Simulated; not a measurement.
# SnS: convergence and level of theory in optics

Aim: to see which settings the spectrum of SnS depends on, and what each costs.

Calculated with an electronic-structure code; DFT, PBE, plane-wave PAW, default files, scalar-relativistic, independent-particle optical response without local fields.

**1. Set-up**

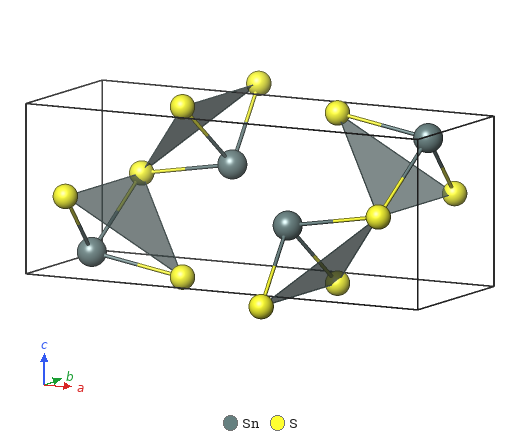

The cell as given, from a free direction (tin teal, sulfur yellow). Some periodic images of atoms are drawn too.

**2. Spectrum**

The spectrum is a sum over vertical transitions between filled and empty bands at the fixed density, so many empty bands are needed.

input.yaml reads:

```yaml
crystal:
  lattice:
    - [11.2, 0.0, 0.0]
    - [0.0, 3.987, 0.0]
    - [0.0, 0.0, 4.334]
  atoms:
    - { symbol: Sn, position: [0.8806, 0.75, 0.8802] }
    - { symbol: Sn, position: [0.6194, 0.25, 0.3802] }
    - { symbol: Sn, position: [0.3806, 0.75, 0.6198] }
    - { symbol: Sn, position: [0.1194, 0.25, 0.1198] }
    - { symbol: S, position: [0.1492, 0.75, 0.5207] }
    - { symbol: S, position: [0.3508, 0.25, 0.0207] }
    - { symbol: S, position: [0.6492, 0.75, 0.9793] }
    - { symbol: S, position: [0.8508, 0.25, 0.4793] }
kpoints:
  mp_grid: { grid: [2, 6, 5] }
scf:
  occupations: { method: fixed }
hamiltonian:
  xc: pbe
  pseudopotentials: { kind: paw }
output:
  optics:
    e_range: [0, 14]
    de: 0.05
    sigma: 0.15
    nscf_kmesh: { grid: [2, 6, 6] }
    bands: { spectra_wanted_up_to: 14 }
```

Started as:

```sh
> dft run input.yaml --threads 4 --pin off --max-ram 8192MiB --backend cpu --events-out ev --progress --plain --runs-dir out
```

Numbers of over 12 decimals in the logs are rounded to 6 here.

Output:

```text
[...]
Crystal: 8 atoms, lattice volume = 193.532 Å³
Basis set: ecut = 420 eV, 3783 PW (Γ)
Bands: 48, of which v1, the nominal top of the filled ones, is band 40 counted from 1 (39 counted from 0)
[...]
Space group: Pnma (ITA 62), of the structure as read, at distance tolerance 5.8e-5 Å
k-points: 24 of 60
[...]
preconditioner: auto → Resta (q_TF=auto, 2.355 Å⁻¹)  ε∞=3.2  [insulator: Δε(μ)=0.833 eV  Ē_g=16.259 eV  n_scr=48 (ndim 8)  ℏωp=23.9 eV  f_vac=0.000  ε∞_Penn≈3.2]
[...]
SCF 1 converged in 9 iterations: F = -27708.659714 eV  dr2 = 2.11e-12
[...]
SCF converged after 9 iterations
Free energy (F): -27708.659714 eV
[...]
Fermi energy:    8.232966 eV
[...]
(head of the table of spectra)
# eps_inf(xx yy zz) = 15.528933 17.483084 15.424265
# eps_inf_bands = all
# eps_inf_summed_bands(xx yy zz) = 15.424174 17.378673 15.320164
# eps_inf_completed(xx yy zz) = 15.528933 17.483084 15.424265
# k_sum = mesh_cells
# eps2_relative_error = 0.0011
# eps_inf_relative_error = 0.0037
# f_sum_n_eff(xx yy zz) = 45.078396 45.199838 45.188043 of n_electrons = 80.000000
# f_sum_n_eff_momentum_only(xx yy zz) = 44.314876 44.375597 44.369966
# n_bands = 101
# n_bands_set_by = photon_energy
# valid_up_to_ev = 20.272750
# evaluated_top_ev = 44.400000
# all_electron_strengths = true
# band_completion = completed
# lanczos_steps = 8
# wanted_up_to_ev = 14.000000
# change_inside_cells = 0.0006 (estimated)
```

The job ended after 94 s (4 threads of Arm Neoverse V2, shared host; peak memory 2.4 GiB).

This step gave:

- electronic dielectric constant ε∞, mean over x, y and z (by symmetry where fewer were run): 16.15
- absorption onset, first axis (α over 10⁴ cm⁻¹, or the direct gap if that lies higher): 1.264 eV
- main peak of Im epsilon, first axis: 2.099 eV
- photocurrent from vertical transitions in a film 500 nm thick on a perfect mirror (two passes), AM1.5G, no front reflection, all carriers collected: 46.71 mA/cm²
- least direct gap on the mesh: 0.9799 eV
- bands summed: 101
- spectra valid up to: 20.27 eV
- program's estimate of the k-sum error in Im epsilon: 0.11 %
- electrons in the f-sum: 45.08

The Im ε has structure finer than the step of the table below, so its rows give means over 0.5 eV, whole bins alone (the curve runs from 0 to 14 eV). Peaks (eV: height): E ∥ x 2.10: 22.2, 3.75: 21.0; E ∥ y 2.45: 32.5; E ∥ z 3.65: 21.4.

The Im ε by photon energy; means over each step:

```
photon energy (eV)   E ∥ x    E ∥ y   E ∥ z
               0.5  1.4e-4  0.00901  2.9e-5
               1.0   0.133     1.69   0.421
               1.5    4.20     5.78    6.11
               2.0    19.8     18.3    12.2
               2.5    16.4     28.2    17.0
               3.0    13.1     17.0    18.3
               3.5    17.3     14.8    20.7
               4.0    18.2     15.5    18.3
               4.5    13.5     13.0    12.1
               5.0    10.0     10.6    8.49
               5.5    9.20     8.38    7.61
               6.0    6.88     7.12    6.10
               6.5    4.45     5.30    4.66
               7.0    4.19     3.62    3.63
               7.5    3.58     3.15    2.91
               8.0    3.29     2.87    2.92
               8.5    2.97     2.66    3.05
               9.0    2.79     2.56    2.77
               9.5    2.62     2.11    2.43
              10.0    2.16     1.85    2.46
              10.5    1.54     1.49    2.13
              11.0    1.36     1.21    1.66
              11.5    1.15     1.03    1.16
              12.0   0.842    0.889   0.951
              12.5   0.697    0.829   0.839
              13.0   0.596    0.688   0.738
              13.5   0.608    0.607   0.641
```

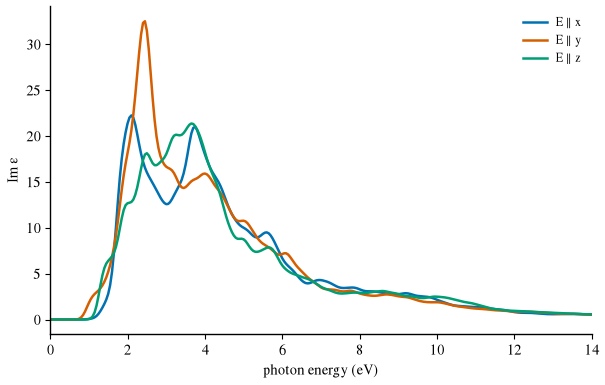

Im ε against photon energy.

**3. Functional LDA**

Another local or semilocal functional on the same cell shows how much of the result is the choice of functional.

This step: DFT, LDA, plane-wave PAW, default files, scalar-relativistic, independent-particle optical response without local fields.

Changes to input.yaml since step 2:

```diff
@@ -19,3 +19,3 @@
 hamiltonian:
-  xc: pbe
+  xc: lda
   pseudopotentials: { kind: paw }
```

Output:

```text
[...]
Crystal: 8 atoms, lattice volume = 193.532 Å³
Basis set: ecut = 420 eV, 3783 PW (Γ)
Bands: 48, of which v1, the nominal top of the filled ones, is band 40 counted from 1 (39 counted from 0)
[...]
k-points: 24 of 60
[...]
SCF 1 converged in 10 iterations: F = -27000.001867 eV  dr2 = 5.40e-13
[...]
SCF converged after 10 iterations
Free energy (F): -27000.001867 eV
[...]
Fermi energy:    7.861912 eV
[...]
(head of the table of spectra)
# eps_inf(xx yy zz) = 16.456061 18.560909 16.453070
# eps_inf_bands = all
# eps_inf_summed_bands(xx yy zz) = 16.350483 18.455627 16.348118
# eps_inf_completed(xx yy zz) = 16.456061 18.560909 16.453070
# k_sum = mesh_cells
# eps2_relative_error = 0.0012
# eps_inf_relative_error = 0.0037
# f_sum_n_eff(xx yy zz) = 45.112372 45.226649 45.214456 of n_electrons = 80.000000
# f_sum_n_eff_momentum_only(xx yy zz) = 44.437692 44.491508 44.495096
# n_bands = 101
# n_bands_set_by = photon_energy
# valid_up_to_ev = 20.255608
# evaluated_top_ev = 44.150000
# all_electron_strengths = true
# band_completion = completed
# lanczos_steps = 8
# wanted_up_to_ev = 14.000000
# change_inside_cells = 0.0006 (estimated)
```

Elapsed: 95 s, on 4 threads; peak memory 2.5 GiB.

Numbers from this step:

- electronic dielectric constant ε∞, mean over x, y and z (by symmetry where fewer were run): 17.16
- absorption onset, first axis (α over 10⁴ cm⁻¹, or the direct gap if that lies higher): 1.211 eV
- main peak of Im epsilon, first axis: 2.023 eV
- photocurrent from vertical transitions in a film 500 nm thick on a perfect mirror (two passes), AM1.5G, no front reflection, all carriers collected: 48.99 mA/cm²
- least direct gap on the mesh: 0.9267 eV
- spectra valid up to: 20.26 eV
- program's estimate of the k-sum error in Im epsilon: 0.12 %
- electrons in the f-sum: 45.11

The Im ε, E ∥ x has structure finer than the step of the table below, so its rows give means over 1 eV, whole bins alone (the curve runs from 0 to 14 eV). Peaks (eV: height): base run 2.1: 22.2, 3.8: 21.0; functional LDA 2.0: 23.1, 3.6: 21.7.

The runs together, line E ∥ x. Im ε, E ∥ x against photon energy; means over each step:

```
photon energy (eV)  base run  functional LDA
                 1     0.457           0.707
                 2      16.1            17.8
                 3      14.1            15.4
                 4      17.6            17.7
                 5      10.3            10.2
                 6      6.99            6.62
                 7      4.03            3.91
                 8      3.27            3.20
                 9      2.79            2.76
                10      2.11            2.05
                11      1.35            1.30
                12     0.876           0.840
                13     0.616           0.605
```

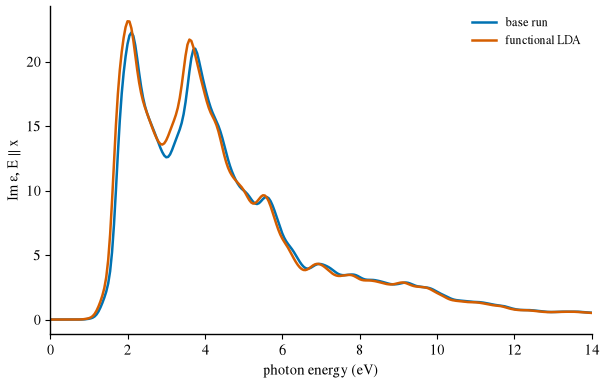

Im ε, E ∥ x, plotted against photon energy.

ε∞ goes from 16.1 to 17.2, the least direct gap goes from 0.980 to 0.927 eV, the onset goes from 1.26 to 1.21 eV and the main peak goes from 2.10 to 2.02 eV, at about the same cost.

**4. Spin-orbit coupling**

Does spin-orbit coupling matter here? It needs spinor wave functions, so it costs several times more.

This step: DFT, PBE, plane-wave PAW, default files, with spin-orbit coupling, independent-particle optical response without local fields.

Changes to input.yaml since step 3:

```diff
@@ -19,4 +19,7 @@
 hamiltonian:
-  xc: lda
-  pseudopotentials: { kind: paw }
+  xc: pbe
+  pseudopotentials: { kind: paw_fr }
+magnetization:
+  noncollinear: true
+  spin_orbit: true
 output:
```

Output:

```text
Engine: dft, aarch64-unknown-linux-gnu
Pseudopotentials: kind: paw_fr
Pseudopotential: Sn, paw_fr, valence charge 14, recommended cutoff 420 eV (normal), Sn.paw#standard-fr
Pseudopotential: S, paw_fr, valence charge 6, recommended cutoff 420 eV (normal), S.paw#standard-fr
Functional definition: PBE
  parameter kappa = 0.804
  parameter beta = 0.066725
  exchange = pbe_x(kappa = kappa, mu = beta*pi^2/3)
  correlation = pbe_c(beta = beta)
non-collinear run that drives no moment, with spin-orbit: no starting moment large enough to seed its density (crystal.atoms[].spin), no starting occupations that ask for one, no magnetisation constraint and no magnetic field, so the semilocal B_xc is pinned to zero
Crystal: 8 atoms, lattice volume = 193.532 Å³
Basis set: ecut = 420 eV, 3783 PW (Γ)
Bands: 96, of which v1, the nominal top of the filled ones, is band 80 counted from 1 (79 counted from 0)
Symmetry: 8 space group operations + 8 with time reversal
Magnetic group: BNS 62.442 (UNI 540), of the structure as read, at distance tolerance 5.8e-5 Å
k-points: 24 of 60
Projection manifold: j_resolved (fully-relativistic pseudo-atomic orbitals)
Non-local potential: Sn, projectors of the file, l = 0: 2, l = 1: 4, l = 2: 4, l = 3: 4
Non-local potential: S, projectors of the file, l = 0: 2, l = 1: 4, l = 2: 4
PAW form: soft (Blöchl's): semilocal exchange-correlation on the pseudo side does not see the compensation charge
PAW one-centre angular grid: Sn, 590 points (default); XC on 64 Gauss nodes
PAW one-centre angular grid: S, 110 points (default); XC on 64 Gauss nodes
Initial density: superposition of atomic densities (chi_scale 0.1, normalization cell, long waves kept (reshape's long-wave potential 0.02 eV rms))
Initial wavefunctions: pseudopotential atomic-orbital guess
Functional: x = pbe(κ = 0.804, μ = 0.219515), c = pbe(β = 0.066725)
SCF iter   1: F=—  HF=-27717.484986 eV  |F-HF|=—  |Δ(HF+E_count)|=         —  Δρ=2.42e-2  dr2=1.31e0  dr2_m=0.00e0 (ungated)  ethr=3.10e-3  |M|=0.00e0 ∫|m|=0.00e0 μB  |m|>n=0.0e0 m-floor=0.0e0 τ_xc=0.0e0  β_m=0.30  ⟨swp⟩=5.0  Hψ=4623  notcnv=0  defer=264
preconditioner: auto → Resta (q_TF=auto, 2.355 Å⁻¹)  ε∞=3.1  [insulator: Δε(μ)=0.879 eV  Ē_g=16.358 eV  n_scr=48 (ndim 8)  ℏωp=23.9 eV  f_vac=0.000  ε∞_Penn≈3.1]
spin=Noncollinear: Resta preconditioning applied to the charge; magnetization (m_x, m_y, m_z) channels mix plain (no charge-response kernel on spin).
SCF iter   2: F=—  HF=-27717.289234 eV  |F-HF|=—  |Δ(HF+E_count)|=   1.96e-1  Δρ=1.68e-2  dr2=5.76e-1  dr2_m=0.00e0 (ungated)  ethr=1.64e-3  |M|=0.00e0 ∫|m|=0.00e0 μB  |m|>n=0.0e0 m-floor=0.0e0 τ_xc=0.0e0  β_m=0.58  ⟨swp⟩=1.7  Hψ=1374  notcnv=0  defer=260
SCF iter   3: F=—  HF=-27717.203070 eV  |F-HF|=—  |Δ(HF+E_count)|=   8.62e-2  Δρ=3.46e-3  dr2=2.00e-2  dr2_m=0.00e0 (ungated)  ethr=7.20e-4  |M|=0.00e0 ∫|m|=0.00e0 μB  |m|>n=0.0e0 m-floor=0.0e0 τ_xc=0.0e0  β_m=0.72  ⟨swp⟩=3.1  Hψ=2055  notcnv=0  defer=270
SCF iter   4: F=—  HF=-27717.208605 eV  |F-HF|=—  |Δ(HF+E_count)|=   5.53e-3  Δρ=6.28e-4  dr2=7.66e-4  dr2_m=0.00e0 (ungated)  ethr=2.50e-5  |M|=0.00e0 ∫|m|=0.00e0 μB  |m|>n=0.0e0 m-floor=0.0e0 τ_xc=0.0e0  β_m=0.80  ⟨swp⟩=2.4  Hψ=1428  notcnv=0  defer=286
SCF iter   5: F=—  HF=-27717.209238 eV  |F-HF|=—  |Δ(HF+E_count)|=   6.33e-4  Δρ=2.24e-4  dr2=1.20e-4  dr2_m=0.00e0 (ungated)  ethr=9.58e-7  |M|=0.00e0 ∫|m|=0.00e0 μB  |m|>n=0.0e0 m-floor=0.0e0 τ_xc=0.0e0  β_m=0.83  ⟨swp⟩=3.0  Hψ=2035  notcnv=0  defer=288
SCF iter   6: F=—  HF=-27717.209306 eV  |F-HF|=—  |Δ(HF+E_count)|=   6.85e-5  Δρ=5.98e-5  dr2=6.98e-6  dr2_m=0.00e0 (ungated)  ethr=1.50e-7  |M|=0.00e0 ∫|m|=0.00e0 μB  |m|>n=0.0e0 m-floor=0.0e0 τ_xc=0.0e0  β_m=0.90  ⟨swp⟩=2.0  Hψ=1897  notcnv=0  defer=270
SCF iter   7: F=—  HF=-27717.209296 eV  |F-HF|=—  |Δ(HF+E_count)|=   1.03e-5  Δρ=1.18e-5  dr2=2.58e-7  dr2_m=0.00e0 (ungated)  ethr=8.73e-9  |M|=0.00e0 ∫|m|=0.00e0 μB  |m|>n=0.0e0 m-floor=0.0e0 τ_xc=0.0e0  β_m=0.89  ⟨swp⟩=3.0  Hψ=2100  notcnv=0  defer=238
SCF iter   8: F=—  HF=-27717.209296 eV  |F-HF|=—  |Δ(HF+E_count)|=   2.35e-7  Δρ=3.74e-6  dr2=2.11e-8  dr2_m=0.00e0 (ungated)  ethr=3.23e-10  |M|=0.00e0 ∫|m|=0.00e0 μB  |m|>n=0.0e0 m-floor=0.0e0 τ_xc=0.0e0  β_m=0.90  ⟨swp⟩=2.0  Hψ=1993  notcnv=0  defer=240
SCF iter   9: F=—  HF=-27717.209296 eV  |F-HF|=—  |Δ(HF+E_count)|=   2.20e-8  Δρ=7.60e-7  dr2=1.12e-9  dr2_m=0.00e0 (ungated)  ethr=2.64e-11  |M|=0.00e0 ∫|m|=0.00e0 μB  |m|>n=0.0e0 m-floor=0.0e0 τ_xc=0.0e0  β_m=0.90  ⟨swp⟩=2.0  Hψ=1993  notcnv=0  defer=240
SCF iter  10: F=—  HF=-27717.209296 eV  |F-HF|=—  |Δ(HF+E_count)|=   1.03e-9  Δρ=1.84e-7  dr2=7.00e-11  dr2_m=0.00e0 (ungated)  ethr=1.40e-12  |M|=0.00e0 ∫|m|=0.00e0 μB  |m|>n=0.0e0 m-floor=0.0e0 τ_xc=0.0e0  β_m=0.89  ⟨swp⟩=2.0  Hψ=1993  notcnv=0  defer=240
SCF iter  11: F=—  HF=-27717.209296 eV  |F-HF|=—  |Δ(HF+E_count)|=  5.82e-11  Δρ=6.91e-8  dr2=1.07e-11  dr2_m=0.00e0 (ungated)  ethr=1.00e-12  |M|=0.00e0 ∫|m|=0.00e0 μB  |m|>n=0.0e0 m-floor=0.0e0 τ_xc=0.0e0  β_m=0.83  ⟨swp⟩=12.4  Hψ=5376  notcnv=0
SCF iter  12: F=-27717.209296 eV  HF=-27717.209296 eV  |F-HF|=0.00e0  |Δ(HF+E_count)|=  7.28e-12  Δρ=2.20e-8  dr2=7.93e-13  dr2_m=0.00e0 (ungated)  ethr=1.00e-12  |M|=0.00e0 ∫|m|=0.00e0 μB  |m|>n=0.0e0 m-floor=0.0e0 τ_xc=0.0e0  ⟨swp⟩=3.0  Hψ=2428  notcnv=0
SCF 1 converged in 12 iterations: F = -27717.209296 eV  dr2 = 7.93e-13
[...]
NSCF: frozen V_eff on 32 k-points
```

Wall time 14 min (4 threads); peak memory 5.3 GiB.

Reading the cycles: dr2 is the Hartree energy of the density residual (eV), the measure of convergence; HF is the Harris–Foulkes estimate of the energy, which meets the free energy F at convergence.

The run was cut off at the time limit after its SCF cycle had converged; no result of it is taken.

**5. What came out**

| Property | Result |
| --- | --- |
| electronic dielectric constant ε∞, mean over x, y and z (by symmetry where fewer were run) (independent particles) | 16.1 |
| absorption onset, first axis (α over 10⁴ cm⁻¹, or the direct gap if that lies higher) | 1.26 eV |
| main peak of Im epsilon, first axis | 2.10 eV |
| photocurrent from vertical transitions in a film 500 nm thick on a perfect mirror (two passes), AM1.5G, no front reflection, all carriers collected | 46.7 mA/cm² |

What this shows: ε∞ moves in “functional LDA” (+6 %). The absorption coefficient passes 10⁴ cm⁻¹ at 1.26 eV, in the infrared, so it absorbs across the visible. Excitons and phonon-assisted transitions are missing, and so are local fields; PBE gaps are as a rule too small, which pulls the onset down and ε∞ up. In the base run ε includes the program's bounded estimate of what the bands above those summed add. Spin-orbit coupling is left out of the base run although heavy atoms are present. Besides steps told in other documents, this task had 1 step that ran out of time; those not told in a step above aren't shown.

[Logs are printed without paths, hosts, clocks, repeated set-up lines and the standing remarks that a program may print on its own settings, such as how far it seeks lower states.]

[Hosts, paths, dates, database ids (printed as entryN), source tags and the programs' standing remarks are cut or masked in the printed files.]
